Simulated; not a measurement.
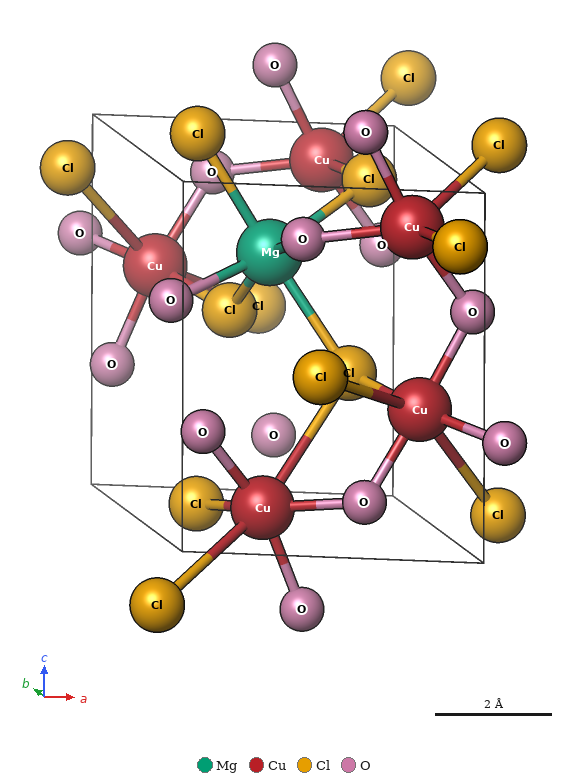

The structure (ball-and-stick view of the cell of the calculation, seen slightly off an axis; bonded neighbours outside the cell are drawn too).

## Run report: MgCu₄Cl₄O₄, field-gradient calculation

System: MgCu₄Cl₄O₄ (P1, 13 atoms in the cell).
Method: DFT, PBE, plane waves, PAW, no spin polarisation.

The structure derives from a Materials Project entry.

**The input**
```yaml
crystal:
  lattice:
    - [5.2981465532, 0.0, 0.0]
    - [-2.5595804604, 5.9702016914, 0.0]
    - [-0.0219816384, -0.1105151291, 6.5452013397]
  atoms:
    - { symbol: Mg, position: [0.397592, 0.366149, 0.754262] }
    - { symbol: Cu, position: [0.802267, 0.054305, 0.399168] }
    - { symbol: Cu, position: [0.761478, 0.006606, 0.899291] }
    - { symbol: Cu, position: [0.186453, 0.92438, 0.610604] }
    - { symbol: Cu, position: [0.274582, 0.027417, 0.122067] }
    - { symbol: Cl, position: [0.145701, 0.327725, 0.074405] }
    - { symbol: Cl, position: [0.357807, 0.672089, 0.541732] }
    - { symbol: Cl, position: [0.816247, 0.662739, 0.910718] }
    - { symbol: Cl, position: [0.650581, 0.328518, 0.442993] }
    - { symbol: O, position: [0.592347, 0.961622, 0.158623] }
    - { symbol: O, position: [0.994686, 0.11405, 0.657903] }
    - { symbol: O, position: [0.417036, 0.063013, 0.845554] }
    - { symbol: O, position: [0.03822, 0.901386, 0.343097] }
kpoints:
  mp_grid: { grid: [6, 5, 4] }
scf:
  occupations: { method: fermi_dirac, width: 0.05 }
hamiltonian:
  xc: pbe
  pseudopotentials: { kind: paw }
output:
  forces: true
  stress: true
  populations: true
  efg:
    quadrupole_moments_barn: { Mg: 0.1994, Cu: -0.22, Cl: -0.08112, O: -0.02558 }
    contact_densities: true
basis:
  ecutwfc: "22.0 Ry"
```

Launched with:
```bash
dft run input.yaml --threads 1 --pin off --max-ram 3072MiB --backend cpu --events-out ev --progress --plain --runs-dir out
```

**What the program printed**
```
Warning: basis.ecutwfc = 299.325248705868 eV is below the records' recommended 420 eV, and the density's cutoff is lower with it unless basis.ecutrho_ratio is high enough to keep the records' density cutoff: compare with a run at a higher cutoff
Engine: dft, aarch64-unknown-linux-gnu
Pseudopotentials: kind: paw
Pseudopotential: Mg, paw, valence charge 10, recommended cutoff 420 eV (normal), Mg.paw
Pseudopotential: Cu, paw, valence charge 19, recommended cutoff 420 eV (normal), Cu.paw
Pseudopotential: Cl, paw, valence charge 7, recommended cutoff 420 eV (normal), Cl.paw
Pseudopotential: O, paw, valence charge 6, recommended cutoff 420 eV (normal), O.paw
Functional definition: PBE
  parameter kappa = 0.804
  parameter beta = 0.06672455060314922
  exchange = pbe_x(kappa = kappa, mu = beta*pi^2/3)
  correlation = pbe_c(beta = beta)
Crystal: 13 atoms, lattice volume = 207.031 Å³
Basis set: ecut = 299.325248705868 eV, 2437 PW (Γ), exchange–correlation on 60×80×80 points (8 copies of the dense FFT grid, shifted against one another)
Bands: 83, of which v1, the nominal top of the filled ones, is band 69 counted from 1 (68 counted from 0)
Symmetry: 1 space group operations
Space group: P1 (ITA 1), of the structure as read, at distance tolerance 5.9e-5 Å
k-points: 62 of 120 (time reversal used)
Non-local potential: Mg, projectors of the file, l = 0: 3, l = 1: 2, l = 2: 1
Non-local potential: Cu, projectors of the file, l = 0: 3, l = 1: 2, l = 2: 3, l = 3: 1
Non-local potential: Cl, projectors of the file, l = 0: 2, l = 1: 2, l = 2: 2
Non-local potential: O, projectors of the file, l = 0: 2, l = 1: 2, l = 2: 1
PAW form: soft (Blöchl's): semilocal exchange-correlation on the pseudo side does not see the compensation charge
PAW one-centre angular grid: Mg, 110 points (default); XC on 64 Gauss nodes
PAW one-centre angular grid: Cu, 590 points (default); XC on 64 Gauss nodes
PAW one-centre angular grid: Cl, 110 points (default); XC on 64 Gauss nodes
PAW one-centre angular grid: O, 110 points (default); XC on 64 Gauss nodes
Initial density: superposition of atomic densities (neutral atoms: chi_scale 0, normalization atom), corrected by the library's trained network
Initial wavefunctions: pseudopotential atomic-orbital guess
Functional: x = pbe(κ = 0.804, μ = 0.2195149727645171), c = pbe(β = 0.06672455060314922)
SCF iter   1: F=—  HF=-35008.896032 eV  |F-HF|=—  |Δ(HF+E_count)|=         —  Δρ=1.48e-2  dr2=1.68e-1  ethr=1.77e-3  ⟨swp⟩=6.0  Hψ=19561  notcnv=0  defer=22
preconditioner: auto → LDOS  [metal: Δε(μ)=0.028 eV  Ē_g=10.917 eV  σ=0.050 eV  W_gap=0.14  n_scr=54 (ndim 8)  ℏωp=25.5 eV  f_vac=0.131  D(μ)=4.31/eV (n_scr^D=22)  β→1.0]
SCF iter   2: F=—  HF=-35009.261711 eV  |F-HF|=—  |Δ(HF+E_count)|=   3.66e-1  Δρ=4.12e-2  dr2=2.23e0  ethr=1.22e-4  ⟨swp⟩=2.0  Hψ=10842  notcnv=0  defer=256
SCF iter   3: F=—  HF=-35008.866351 eV  |F-HF|=—  |Δ(HF+E_count)|=   3.95e-1  Δρ=1.57e-2  dr2=4.36e-1  ethr=1.22e-4  ⟨swp⟩=2.0  Hψ=9781  notcnv=0  defer=256
SCF iter   4: F=—  HF=-35008.861579 eV  |F-HF|=—  |Δ(HF+E_count)|=   4.77e-3  Δρ=1.31e-2  dr2=2.27e-1  ethr=1.22e-4  ⟨swp⟩=2.5  Hψ=8917  notcnv=0  defer=261
SCF iter   5: F=—  HF=-35008.819439 eV  |F-HF|=—  |Δ(HF+E_count)|=   4.21e-2  Δρ=3.18e-3  dr2=2.07e-2  ethr=1.22e-4  ⟨swp⟩=2.1  Hψ=8026  notcnv=0  defer=261
SCF iter   6: F=—  HF=-35008.819194 eV  |F-HF|=—  |Δ(HF+E_count)|=   2.45e-4  Δρ=1.17e-3  dr2=2.74e-3  ethr=1.50e-5  ⟨swp⟩=2.0  Hψ=7263  notcnv=0  defer=261
SCF iter   7: F=—  HF=-35008.819457 eV  |F-HF|=—  |Δ(HF+E_count)|=   2.63e-4  Δρ=5.82e-4  dr2=6.87e-4  ethr=1.98e-6  ⟨swp⟩=2.3  Hψ=7332  notcnv=0  defer=261
SCF iter   8: F=—  HF=-35008.819469 eV  |F-HF|=—  |Δ(HF+E_count)|=   1.22e-5  Δρ=2.11e-4  dr2=7.31e-5  ethr=4.98e-7  ⟨swp⟩=1.0  Hψ=4888  notcnv=0  defer=261
SCF iter   9: F=—  HF=-35008.819457 eV  |F-HF|=—  |Δ(HF+E_count)|=   1.18e-5  Δρ=1.26e-4  dr2=2.80e-5  ethr=5.30e-8  ⟨swp⟩=1.9  Hψ=5734  notcnv=0  defer=261
SCF iter  10: F=—  HF=-35008.819457 eV  |F-HF|=—  |Δ(HF+E_count)|=   3.16e-7  Δρ=3.82e-5  dr2=2.57e-6  ethr=2.03e-8  ⟨swp⟩=1.0  Hψ=4890  notcnv=0  defer=261
SCF iter  11: F=—  HF=-35008.819457 eV  |F-HF|=—  |Δ(HF+E_count)|=   3.12e-7  Δρ=1.47e-5  dr2=3.24e-7  ethr=1.86e-9  ⟨swp⟩=2.1  Hψ=7757  notcnv=0  defer=261
SCF iter  12: F=-35008.819457 eV  HF=-35008.819457 eV  |F-HF|=7.79e-8  |Δ(HF+E_count)|=   7.59e-8  Δρ=7.10e-6  dr2=8.78e-8  ethr=7.25e-11  ⟨swp⟩=9.8  Hψ=20010  notcnv=0
SCF 1 converged in 12 iterations: F = -35008.819457 eV  dr2 = 8.78e-8
  greatest PAW one-centre occupation: 1.000 electrons in one spin orbital (limit 2), on the Mg atom at site 0 (counted from 0), in its partial waves of l = 1
```

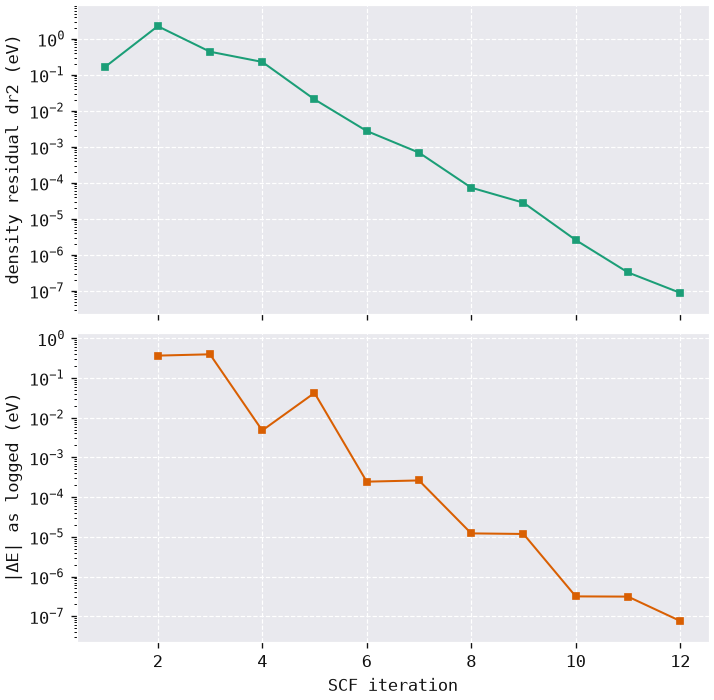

Convergence of the self-consistent field: density residual dr2 and size of the energy change against the SCF iteration. The residual comes down, with one marked jump up, by a factor of about 15, at step 2.

```
SCF converged after 12 iterations
Free energy (F): -35008.819457 eV
Harris-Foulkes:  -35008.819457 eV  (|F-HF|=7.79e-8)
Internal energy: -35008.772866 eV  (E = F + TS)
E sigma→0 (E₀):  -35008.796161 eV
Entropy (-TS):   -0.046592 eV (-3.584 meV/atom)
Fermi energy:    5.799210 eV
--- Per-component energies (eV) ---
  E_band       = -2671.642890
  E_kinetic    = 2611.545537
  E_local      = -30727.096573  (includes V_loc(G=0)·N_el)
  E_nonlocal   = 1992.819189
  E_hartree    = 13415.656086
  E_xc         = -1106.051502
  E_vxc        = -1357.762900  (∫ρ·V_xc dr)
  E_paw        = -10237.914734  (= ΣΔE_a)
  E_vpaw       = -2022.501099  (= ΣTr[D̂ρ^β])
  E_aug_tail   = 0.015470  (compensation charges beyond the density's cutoff)
  E_ewald      = -10957.746338
  E_smearing   = -0.046592  (= −TS)
  E_closure    = 0.000000  (closes the sum)
  Σ components = -35008.819457   (vs F -35008.819457, Δ=0.00e0)
--- Forces (eV/Å), atoms counted from 1 ---
  atom   1  Mg    -0.00620578    -0.00631938     0.00533571
  atom   2  Cu     0.10140362    -0.05066978    -0.06277274
  atom   3  Cu    -0.06558709     0.09050888     0.09302931
  atom   4  Cu    -0.11521714     0.05176146    -0.01448544
  atom   5  Cu     0.06970032    -0.09608214    -0.02729843
  atom   6  Cl    -0.01847190     0.02407376    -0.00602811
  atom   7  Cl     0.01739102    -0.00682933    -0.02160612
  atom   8  Cl     0.02195011    -0.01777588     0.00870289
  atom   9  Cl    -0.01813260     0.02679061     0.00815556
  atom  10  O     -0.02687477     0.00576688    -0.01217485
  atom  11  O      0.02717773    -0.15451520    -0.05804816
  atom  12  O     -0.00194305     0.00411124    -0.01313640
  atom  13  O      0.01477687     0.12919845     0.10031737
  max |Σ_I F_I| component: 3.27e-5 eV/Å
--- Stress (GPa, compression-positive) ---
        0.033574      -0.061972       0.030387
       -0.061973       0.498689      -0.061302
        0.030383      -0.061312      -0.183522
  P = ⅓ Tr σ = 0.1162 GPa (1.162 kbar)
--- PAW observables at the nuclei: V_zz in 10²¹ V/m², potentials from the cell's mean, atoms counted from 1 ---
  atom   1  Mg V_zz =    -0.800286   η = 0.0829   by run symmetry: allowed   C_q = -3.8586 MHz
            electrostatic potential = -1100.322024 V   contact ρ = 7796.262304 e/Å³
  atom   2  Cu V_zz =   -11.532172   η = 0.2445   by run symmetry: allowed   C_q = +61.3463 MHz
            electrostatic potential = -3749.984941 V   contact ρ = 147555.231815 e/Å³
  atom   3  Cu V_zz =   +11.944668   η = 0.4676   by run symmetry: allowed   C_q = -63.5406 MHz
            electrostatic potential = -3750.518014 V   contact ρ = 147548.138634 e/Å³
  atom   4  Cu V_zz =   -11.439274   η = 0.0657   by run symmetry: allowed   C_q = +60.8521 MHz
            electrostatic potential = -3749.904432 V   contact ρ = 147555.659291 e/Å³
  atom   5  Cu V_zz =   -10.085964   η = 0.3607   by run symmetry: allowed   C_q = +53.6531 MHz
            electrostatic potential = -3750.288136 V   contact ρ = 147552.392440 e/Å³
  atom   6  Cl V_zz =    +9.679699   η = 0.1046   by run symmetry: allowed   C_q = -18.9865 MHz
            electrostatic potential = -1774.956753 V   contact ρ = 24096.949330 e/Å³
  atom   7  Cl V_zz =   +17.148164   η = 0.3639   by run symmetry: allowed   C_q = -33.6357 MHz
            electrostatic potential = -1775.235226 V   contact ρ = 24095.558846 e/Å³
  atom   8  Cl V_zz =   +11.429050   η = 0.6299   by run symmetry: allowed   C_q = -22.4178 MHz
            electrostatic potential = -1775.527398 V   contact ρ = 24095.834635 e/Å³
  atom   9  Cl V_zz =   +16.186803   η = 0.3696   by run symmetry: allowed   C_q = -31.7500 MHz
            electrostatic potential = -1775.276268 V   contact ρ = 24096.264037 e/Å³
  atom  10  O  V_zz =   -14.494837   η = 0.0783   by run symmetry: allowed   C_q = +8.9654 MHz
            electrostatic potential = -619.163551 V   contact ρ = 2160.678602 e/Å³
  atom  11  O  V_zz =    -6.344153   η = 0.4746   by run symmetry: allowed   C_q = +3.9240 MHz
            electrostatic potential = -618.821378 V   contact ρ = 2159.194087 e/Å³
  atom  12  O  V_zz =    -9.180634   η = 0.5613   by run symmetry: allowed   C_q = +5.6784 MHz
            electrostatic potential = -619.176827 V   contact ρ = 2159.495996 e/Å³
  atom  13  O  V_zz =    -8.208493   η = 0.2143   by run symmetry: allowed   C_q = +5.0771 MHz
            electrostatic potential = -619.057087 V   contact ρ = 2160.365941 e/Å³
--- Band table (eV; the first three rows and the last of 62) ---
  k-point 0: bands = ["-107.1290", "-107.0325", "-106.7398", "-106.4932", "-68.8168", "-64.7595", "-64.7433", "-64.7276", "-64.5759", "-64.4207", "-64.3218", "-64.2293", "-63.9099", "-63.8141", "-63.7412", "-63.6140", "-63.4799", "-35.5935", "-35.5703", "-35.5577", "-12.7760", "-12.0847", "-11.8807", "-11.6509", "-9.0372", "-8.8146", "-8.4909", "-8.2836", "-0.3336", "0.0711", "0.3118", "0.3966", "0.6914", "0.8375", "1.1388", "1.3221", "1.4777", "1.5730", "1.8182", "1.8599", "2.0256", "2.0412", "2.4260", "2.5922", "2.6580", "2.7231", "2.9821", "3.0575", "3.2218", "3.3309", "3.3940", "3.4416", "3.5684", "3.7101", "3.7868", "3.8096", "3.8752", "4.0375", "4.0929", "4.1991", "4.2690", "4.4002", "4.5479", "4.6846", "4.8248", "5.0826", "5.1352", "5.4136", "5.7556", "6.1151", "6.3881", "6.5660", "9.6638", "12.2896", "12.4823", "12.7655", "13.1314", "13.3992", "13.6230", "13.8779", "14.1884", "14.4372", "14.6527"]
  k-point 1: bands = ["-107.1292", "-107.0327", "-106.7401", "-106.4934", "-68.8168", "-64.7601", "-64.7432", "-64.7278", "-64.5760", "-64.4210", "-64.3221", "-64.2290", "-63.9100", "-63.8142", "-63.7409", "-63.6144", "-63.4803", "-35.5938", "-35.5703", "-35.5577", "-12.7163", "-12.2195", "-11.8217", "-11.6416", "-9.0231", "-8.8363", "-8.4827", "-8.2794", "-0.3087", "0.0852", "0.3162", "0.4444", "0.7782", "0.8122", "1.1150", "1.2524", "1.4436", "1.6292", "1.7821", "1.8370", "2.0054", "2.1332", "2.3773", "2.5203", "2.6268", "2.6759", "2.8377", "3.0149", "3.2072", "3.2788", "3.4578", "3.4771", "3.6000", "3.6764", "3.7221", "3.7690", "3.9535", "4.0379", "4.1387", "4.2841", "4.4225", "4.4914", "4.5676", "4.7107", "4.8526", "5.1038", "5.1165", "5.4421", "5.6238", "5.9775", "6.3149", "6.6159", "10.1378", "11.9316", "12.3466", "12.8301", "13.1726", "13.4371", "13.5416", "13.8444", "14.0887", "14.4588", "14.8045"]
  k-point 2: bands = ["-107.1294", "-107.0329", "-106.7402", "-106.4936", "-68.8168", "-64.7602", "-64.7433", "-64.7277", "-64.5761", "-64.4214", "-64.3226", "-64.2289", "-63.9103", "-63.8146", "-63.7409", "-63.6145", "-63.4804", "-35.5939", "-35.5702", "-35.5579", "-12.6215", "-12.3624", "-11.7901", "-11.6316", "-9.0059", "-8.8600", "-8.4756", "-8.2751", "-0.2608", "0.1141", "0.2922", "0.5140", "0.7432", "0.8307", "1.0661", "1.2654", "1.4968", "1.6209", "1.7040", "1.8285", "2.0322", "2.1704", "2.3988", "2.4084", "2.5930", "2.6972", "2.7965", "2.8459", "3.1232", "3.3691", "3.4212", "3.4998", "3.5660", "3.6586", "3.7056", "3.7589", "3.9417", "4.0650", "4.2072", "4.2636", "4.4741", "4.6078", "4.7304", "4.8243", "4.8890", "5.0863", "5.1454", "5.4219", "5.5599", "5.7873", "6.2535", "6.6175", "10.9191", "11.3599", "12.2083", "12.7381", "13.1285", "13.3607", "13.6976", "13.8335", "14.0767", "14.6495", "14.9056"]
  k-point 61: bands = ["-107.1288", "-107.0324", "-106.7397", "-106.4930", "-68.8168", "-64.7595", "-64.7427", "-64.7271", "-64.5757", "-64.4208", "-64.3219", "-64.2286", "-63.9099", "-63.8142", "-63.7406", "-63.6140", "-63.4799", "-35.5936", "-35.5699", "-35.5578", "-12.5826", "-12.2713", "-11.8791", "-11.6557", "-8.9814", "-8.7437", "-8.6189", "-8.3329", "-0.3780", "-0.1933", "0.3718", "0.5382", "0.6734", "0.8719", "1.0198", "1.2037", "1.3807", "1.5095", "1.7377", "1.9016", "2.0603", "2.2214", "2.4186", "2.5366", "2.6756", "2.7617", "2.8922", "3.0539", "3.1655", "3.2524", "3.4746", "3.5913", "3.6402", "3.7051", "3.8851", "4.0103", "4.0327", "4.0881", "4.1728", "4.2973", "4.4297", "4.5294", "4.6816", "4.7789", "4.8382", "4.9895", "5.1118", "5.3424", "5.6408", "5.9112", "6.2143", "6.4447", "11.5907", "11.9701", "12.2845", "12.5800", "13.1752", "13.2083", "13.4875", "13.8496", "14.0386", "14.5744", "14.8552"]
--- Löwdin populations: 13 sites ---
  site symbol       q [e]
     0     Mg      8.4698
     1     Cu     17.8645
     2     Cu     17.9259
     3     Cu     17.8846
     4     Cu     17.8894
     5     Cl      7.4462
     6     Cl      7.4625
     7     Cl      7.5326
     8     Cl      7.4592
     9      O      6.7541
    10      O      6.8959
    11      O      6.9326
    12      O      6.7744
  spilling = 0.005134 (of n_electrons = 138.000000)
```

**Results in brief**

| quantity | value |
| --- | --- |
| outcome | converged |
| space group (tolerance 0.01 Å) | P1 (1) |
| electrons treated | 138 |
| free energy | −35008.8195 eV |
| Fermi energy | 5.799 eV |
| pressure | 0.12 GPa |
| field gradient V_zz (10²¹ V/m²) | Mg −0.80, Cu −11.53, Cu 11.94, Cu −11.44, Cu −10.09, Cl 9.68, Cl 17.15, Cl 11.43 (the first 8 of 13 sites) |
| largest force (length of the vector) | 0.167 eV/Å |
| hardware | 1 thread of Arm Neoverse V2, 112 GiB of memory available, shared host |
| wall time | 2.1 min |
| peak memory | 0.7 GiB |

**Remarks**

Settings chosen away from the usual ones: kpoints.mp_grid.grid = [6, 5, 4], basis.ecutwfc = "22.0 Ry". These settings are looser than, or depart from, a standard set-up, so the numbers are not reference values for this system. The program warns: the cutoff is below the recommended one. The run has no spin polarisation, so a magnetic state may lie lower.
